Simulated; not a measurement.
**Geometry relaxation, with input and output: C₂H₅In**

System: C₂H₅In.
Method: RKS PBE0-D4/def2-TZVP.

Figures and captions count atoms from 1; the log counts them from 0 in places.

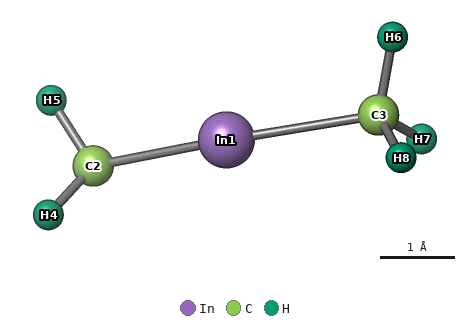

Figure 1. The structure as given in the input (ball-and-stick view, seen at a tilt; atoms are numbered from 1 in the order of the input). Sticks mark near contacts. Bond lengths as drawn: C–H 1.09 to 1.10 Å and C–In 2.01 to 2.12 Å.

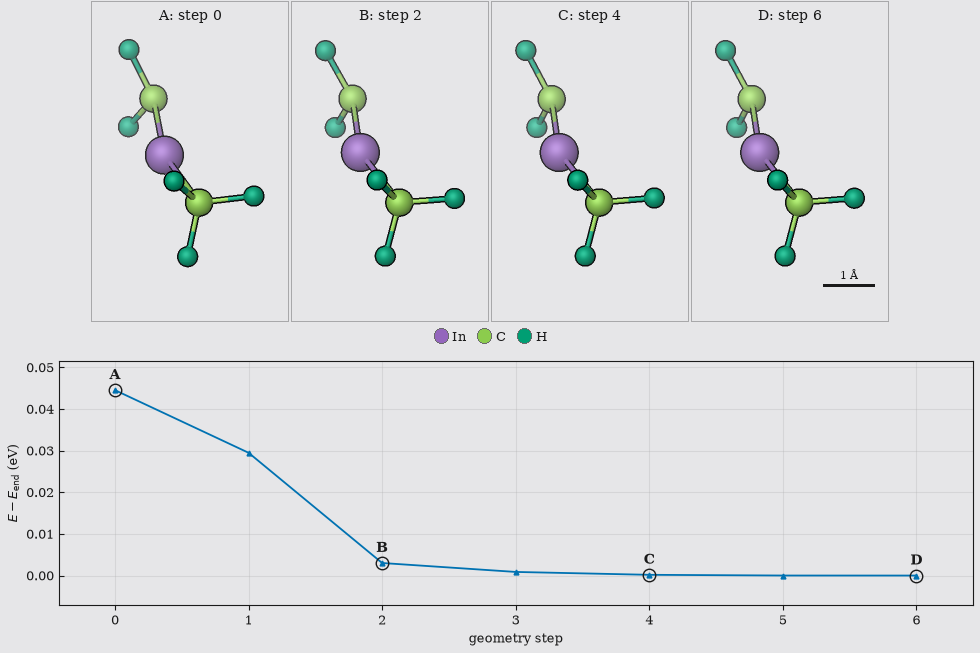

Figure 2. Frames of the relaxation (ball-and-stick view, seen at an oblique angle) above the curves, on which the letters mark them (the first geometry is step 0 here and step 1 in the log).

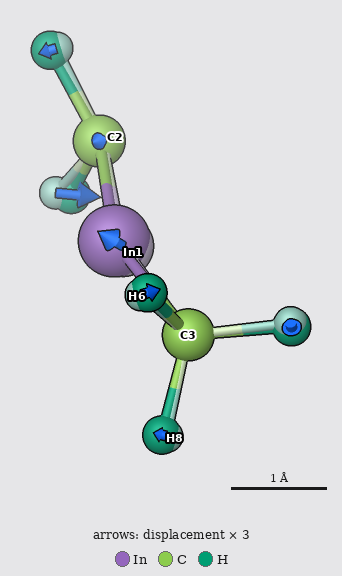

Figure 3. Start (faint) and end (solid) with the displacements as blue arrows, magnified 3 times (ball-and-stick view, seen at an oblique angle). The two geometries are laid on each other by the best rigid fit. H4 moves most after the best rigid fit: 0.17 Å. Largest moves by element: H 0.17 Å, In 0.12 Å, C 0.06 Å. Distances before and after: In1–C2 2.011 → 1.976 Å, C2–H4 1.095 → 1.089 Å. Among the angles that change: In1–C2–H4 111.9° → 115.6°, C2–In1–C3 166.0° → 162.9°, H4–C2–H5 110.4° → 113.3°. The energy falls by 0.045 eV in 6 geometry steps. The largest force component goes from 0.69 to 0.0022 eV/Å. (Atoms are counted from 1 in the order of the input.)

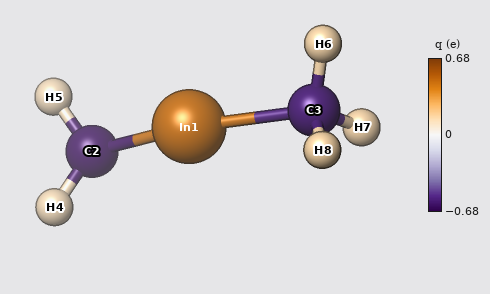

Figure 4. Mulliken charges, as the colour of each atom (ball-and-stick view, seen at a tilt; atoms are numbered from 1 in the order of the input; Mulliken charges depend strongly on the basis). By element: In +0.48, C −0.64 to −0.57 and H +0.14 to +0.16 e.

These pictures come from the run below.

Input file
```yaml
crystal:
  periodic: [false, false, false]
  atoms:
    - {symbol: In, position_ang: [-0.319816, 0.276394, 0.578251]}
    - {symbol: C, position_ang: [0.592061, 2.008384, 0.116716]}
    - {symbol: C, position_ang: [-0.795940, -1.720244, 1.113019]}
    - {symbol: H, position_ang: [0.076030, 2.540320, -0.689855]}
    - {symbol: H, position_ang: [0.773436, 2.677472, 0.958771]}
    - {symbol: H, position_ang: [-1.126882, -1.775313, 2.150312]}
    - {symbol: H, position_ang: [0.078985, -2.356269, 0.973636]}
    - {symbol: H, position_ang: [-1.599383, -2.079851, 0.468178]}
basis:
  gaussian: {orbitals: def2-TZVP}
hamiltonian: {xc: pbe0, dispersion: d4}
relax: {f_tol: 0.005, max_steps: 200}
```

Run as:
```bash
dft run in.yaml --threads 8 --pin off --events-out ev --progress --plain --max-ram 19148MiB
```

Output
```
Functional definition: PBE0
  name "PBE0"
  cite "Adamo & Barone, J. Chem. Phys. 110, 6158 (1999) doi:10.1063/1.478522"
  cite "Perdew, Burke & Ernzerhof, Phys. Rev. Lett. 77, 3865 (1996) doi:10.1103/PhysRevLett.77.3865"
  parent pbe
  parameter a = 0.25
  parameter kappa = 0.804
  parameter beta = 0.06672455060314922
  exchange = (1 - a)*pbe_x(kappa = kappa, mu = beta*pi^2/3) + a*exact_x
  correlation = pbe_c(beta = beta)
1061 factors; their error is unknown
mean field evaluation 1: about -7309.1315 eV, gradient 8.0e1 eV
mean field evaluation 2: about -7269.4174 eV, gradient 1.2e2 eV
mean field evaluation 4: about -7324.6766 eV, gradient 1.5e1 eV
mean field evaluation 8: about -7325.1884 eV, gradient 7.6e-2 eV
mean field evaluation 16: about -7325.2270 eV, gradient 1.7e-4 eV
mean field -7325.22702598 eV, -269.1971279877 hartree, gradient 2.7e-5 eV, S^2 0.000000; 0 other end points of the search recorded, 0 dependent functions left out
the calculation of the forces begins
reference -7325.22706588 eV, -269.1971294537 hartree; 19, 19 occupied and 123, 123 virtual orbitals, 1061 factors
relax step   1: F+E_penalty+E_count = -7325.33154290 eV  Δ(F+E_penalty+E_count) = +0.000e0 eV  max|allowed force component| = 6.888e-1 eV/Å  Δτ_max = 0.0000 Å  (29 SCF iters, accepted)
these checks for a lower state are left out or cut short: starts, cluster_reference, orbital_swaps, neighbouring_geometries, increment
1061 factors; their error is unknown
mean field -7325.24176393 eV, -269.1976695972 hartree, gradient 3.9e-5 eV, S^2 0.000000; 0 other end points of the search recorded, 0 dependent functions left out
the calculation of the forces begins
reference -7325.24180396 eV, -269.1976710682 hartree; 19, 19 occupied and 123, 123 virtual orbitals, 1061 factors
relax step   2: F+E_penalty+E_count = -7325.34658336 eV  Δ(F+E_penalty+E_count) = -1.504e-2 eV  max|allowed force component| = 7.280e-1 eV/Å  Δτ_max = 0.1920 Å  (31 SCF iters, accepted)
these checks for a lower state are left out or cut short: starts, cluster_reference, orbital_swaps, neighbouring_geometries, increment
1061 factors; their error is unknown
mean field evaluation 32: about -7325.2682 eV, gradient 2.2e-5 eV
mean field -7325.26823972 eV, -269.1986425647 hartree, gradient 2.2e-5 eV, S^2 0.000000; 0 other end points of the search recorded, 0 dependent functions left out
the calculation of the forces begins
reference -7325.26827968 eV, -269.1986440329 hartree; 19, 19 occupied and 123, 123 virtual orbitals, 1061 factors
relax step   3: F+E_penalty+E_count = -7325.37306546 eV  Δ(F+E_penalty+E_count) = -2.648e-2 eV  max|allowed force component| = 2.024e-1 eV/Å  Δτ_max = 0.0568 Å  (32 SCF iters, accepted)
these checks for a lower state are left out or cut short: starts, cluster_reference, orbital_swaps, neighbouring_geometries, increment
1061 factors; their error is unknown
mean field -7325.27032280 eV, -269.1987191163 hartree, gradient 9.2e-6 eV, S^2 0.000000; 0 other end points of the search recorded, 0 dependent functions left out
the calculation of the forces begins
reference -7325.27036276 eV, -269.1987205850 hartree; 19, 19 occupied and 123, 123 virtual orbitals, 1061 factors
relax step   4: F+E_penalty+E_count = -7325.37521123 eV  Δ(F+E_penalty+E_count) = -2.146e-3 eV  max|allowed force component| = 7.268e-2 eV/Å  Δτ_max = 0.0160 Å  (33 SCF iters, accepted)
these checks for a lower state are left out or cut short: starts, cluster_reference, orbital_swaps, neighbouring_geometries, increment
1061 factors; their error is unknown
mean field -7325.27094685 eV, -269.1987420496 hartree, gradient 8.6e-6 eV, S^2 0.000000; 0 other end points of the search recorded, 0 dependent functions left out
the calculation of the forces begins
reference -7325.27098683 eV, -269.1987435189 hartree; 19, 19 occupied and 123, 123 virtual orbitals, 1061 factors
relax step   5: F+E_penalty+E_count = -7325.37590311 eV  Δ(F+E_penalty+E_count) = -6.919e-4 eV  max|allowed force component| = 3.382e-2 eV/Å  Δτ_max = 0.0176 Å  (33 SCF iters, accepted)
these checks for a lower state are left out or cut short: starts, cluster_reference, orbital_swaps, neighbouring_geometries, increment
1061 factors; their error is unknown
mean field -7325.27113800 eV, -269.1987490744 hartree, gradient 8.9e-6 eV, S^2 0.000000; 0 other end points of the search recorded, 0 dependent functions left out
the calculation of the forces begins
reference -7325.27117798 eV, -269.1987505437 hartree; 19, 19 occupied and 123, 123 virtual orbitals, 1061 factors
relax step   6: F+E_penalty+E_count = -7325.37607349 eV  Δ(F+E_penalty+E_count) = -1.704e-4 eV  max|allowed force component| = 1.037e-2 eV/Å  Δτ_max = 0.0108 Å  (34 SCF iters, accepted)
these checks for a lower state are left out or cut short: starts, cluster_reference, orbital_swaps, neighbouring_geometries, increment
1061 factors; their error is unknown
mean field -7325.27114324 eV, -269.1987492669 hartree, gradient 8.8e-6 eV, S^2 0.000000; 0 other end points of the search recorded, 0 dependent functions left out
the calculation of the forces begins
reference -7325.27118322 eV, -269.1987507363 hartree; 19, 19 occupied and 123, 123 virtual orbitals, 1061 factors
relax step   7: F+E_penalty+E_count = -7325.37608070 eV  Δ(F+E_penalty+E_count) = -7.207e-6 eV  max|allowed force component| = 2.200e-3 eV/Å  Δτ_max = 0.0011 Å  (34 SCF iters, accepted)
1061 factors; their error is unknown
mean field evaluation 64: about -7325.2711 eV, gradient 1.4e-4 eV
mean field -7325.27114324 eV, -269.1987492669 hartree, gradient 8.8e-6 eV, S^2 0.000000; 1 other end points of the search recorded, 0 dependent functions left out
the calculation of the forces begins
reference -7325.27118322 eV, -269.1987507363 hartree; 19, 19 occupied and 123, 123 virtual orbitals, 1061 factors
Total energy: -7325.37612068 eV, -269.2026071168 hartree
Atom 0 at    -0.370942     0.322800     0.676529 Å, force    -0.000231    -0.002152    -0.001514 eV/Å
Atom 1 at     0.546570     1.993762     0.156352 Å, force     0.000627     0.000805     0.002042 eV/Å
Atom 2 at    -0.789337    -1.711905     1.101548 Å, force     0.001407     0.000953     0.002200 eV/Å
Atom 3 at     0.195816     2.455828    -0.765723 Å, force    -0.001004    -0.000987    -0.000394 eV/Å
Atom 4 at     0.711397     2.709757     0.960724 Å, force    -0.000043    -0.000833    -0.000192 eV/Å
Atom 5 at    -1.062284    -1.814087     2.152958 Å, force    -0.000226     0.000908    -0.001474 eV/Å
Atom 6 at     0.078161    -2.338828     0.893172 Å, force    -0.001117     0.000818    -0.000794 eV/Å
Atom 7 at    -1.630889    -2.046434     0.493468 Å, force     0.000587     0.000487     0.000126 eV/Å
Dipole moment:    -0.324054    -0.540111     0.176588 e Å
```

Trajectory as extended XYZ (Å, eV, eV/Å), 7 frames, from step=1 to step=7
```
8
Properties=species:S:1:pos:R:3:forces:R:3 step=1 energy=-7325.33154
In   -0.3198    0.2764    0.5783    0.1928   0.6888   0.3031
C     0.5921    2.0084    0.1167   -0.4366  -0.3435  -0.2096
C    -0.7959   -1.7202    1.1130    0.1037  -0.1047  -0.2704
H     0.0760    2.5403   -0.6899    0.1580  -0.0966  -0.0403
H     0.7734    2.6775    0.9588    0.0078  -0.1395   0.1534
H    -1.1269   -1.7753    2.1503    0.0128   0.0913  -0.0008
H     0.0790   -2.3563    0.9736   -0.0238  -0.0659   0.0385
H    -1.5994   -2.0799    0.4682   -0.0147  -0.0299   0.0261
8
Properties=species:S:1:pos:R:3:forces:R:3 step=2 energy=-7325.34658
In   -0.3552    0.3301    0.7051   -0.0236  -0.1607  -0.3297
C     0.5711    1.9956    0.1558   -0.2381   0.4363  -0.3243
C    -0.7822   -1.7216    1.0898   -0.0357   0.0113   0.0680
H     0.2175    2.4634   -0.7944    0.2022  -0.3690   0.7280
H     0.6523    2.7165    0.9792    0.0610  -0.0394  -0.2319
H    -1.0327   -1.7797    2.1524   -0.0164  -0.1638  -0.0539
H     0.0588   -2.3882    0.8747   -0.0556   0.1739   0.0423
H    -1.6511   -2.0451    0.5063    0.1063   0.1113   0.1015
8
Properties=species:S:1:pos:R:3:forces:R:3 step=3 energy=-7325.37306
In   -0.3599    0.3192    0.6682    0.0286   0.0560  -0.0159
C     0.5666    1.9949    0.1458   -0.1541   0.1109  -0.0811
C    -0.7883   -1.7157    1.1038   -0.0012  -0.0169  -0.0343
H     0.1770    2.4744   -0.7621    0.1038  -0.1255   0.2024
H     0.7064    2.7054    0.9662    0.0068  -0.0754  -0.0915
H    -1.0695   -1.8064    2.1555    0.0141  -0.0088  -0.0493
H     0.0749   -2.3531    0.9018   -0.0308   0.0385   0.0260
H    -1.6288   -2.0479    0.4898    0.0328   0.0211   0.0437
8
Properties=species:S:1:pos:R:3:forces:R:3 step=4 energy=-7325.37521
In   -0.3676    0.3208    0.6699    0.0225   0.0512   0.0112
C     0.5598    1.9930    0.1510   -0.0727   0.0466   0.0020
C    -0.7895   -1.7129    1.1041   -0.0012  -0.0175  -0.0289
H     0.1885    2.4633   -0.7624    0.0396  -0.0442   0.0536
H     0.7058    2.7092    0.9629    0.0025  -0.0579  -0.0481
H    -1.0650   -1.8139    2.1556    0.0114   0.0077  -0.0269
H     0.0769   -2.3421    0.8949   -0.0144   0.0091   0.0166
H    -1.6304   -2.0463    0.4931    0.0124   0.0050   0.0204
8
Properties=species:S:1:pos:R:3:forces:R:3 step=5 energy=-7325.37590
In   -0.3808    0.3253    0.6807    0.0147   0.0034  -0.0112
C     0.5441    1.9915    0.1566    0.0081   0.0188   0.0120
C    -0.7902   -1.7121    1.1018   -0.0063   0.0338   0.0018
H     0.1988    2.4550   -0.7671   -0.0054  -0.0071   0.0110
H     0.7164    2.7084    0.9594   -0.0086  -0.0149  -0.0159
H    -1.0613   -1.8175    2.1527   -0.0151  -0.0036   0.0153
H     0.0810   -2.3321    0.8929    0.0181  -0.0184  -0.0140
H    -1.6296   -2.0476    0.4919   -0.0056  -0.0120   0.0010
8
Properties=species:S:1:pos:R:3:forces:R:3 step=6 energy=-7325.37607
In   -0.3716    0.3227    0.6757    0.0039   0.0084  -0.0003
C     0.5470    1.9937    0.1560   -0.0037  -0.0026   0.0012
C    -0.7893   -1.7117    1.1019   -0.0020  -0.0104  -0.0093
H     0.1957    2.4569   -0.7654   -0.0002  -0.0030   0.0001
H     0.7118    2.7094    0.9608   -0.0005  -0.0029   0.0006
H    -1.0627   -1.8142    2.1530    0.0018   0.0023   0.0024
H     0.0783   -2.3385    0.8932   -0.0038   0.0038   0.0029
H    -1.6307   -2.0473    0.4938    0.0046   0.0044   0.0025
8
Properties=species:S:1:pos:R:3:forces:R:3 step=7 energy=-7325.37608
In   -0.3709    0.3228    0.6765   -0.0002  -0.0022  -0.0015
C     0.5466    1.9938    0.1564    0.0006   0.0008   0.0020
C    -0.7893   -1.7119    1.1015    0.0014   0.0010   0.0022
H     0.1958    2.4558   -0.7657   -0.0010  -0.0010  -0.0004
H     0.7114    2.7098    0.9607    0.0000  -0.0008  -0.0002
H    -1.0623   -1.8141    2.1530   -0.0002   0.0009  -0.0015
H     0.0782   -2.3388    0.8932   -0.0011   0.0008  -0.0008
H    -1.6309   -2.0464    0.4935    0.0006   0.0005   0.0001
```

Summary

| quantity | value |
| --- | --- |
| outcome | converged |
| total energy | −7325.3761 eV |
| mean-field energy | −7325.2712 eV |
| dispersion energy | −0.1049 eV |
| SCF solution under orbital rotations | stable |
| largest force (length of the vector) at the end | 0.003 eV/Å |
| dipole moment | 3.14 D |
| hardware | 8 threads of Arm Neoverse N1, 23 GiB of memory available, shared host |
| wall time | 11 s (CPU time 70 s) |
| peak memory | 0.49 GiB |
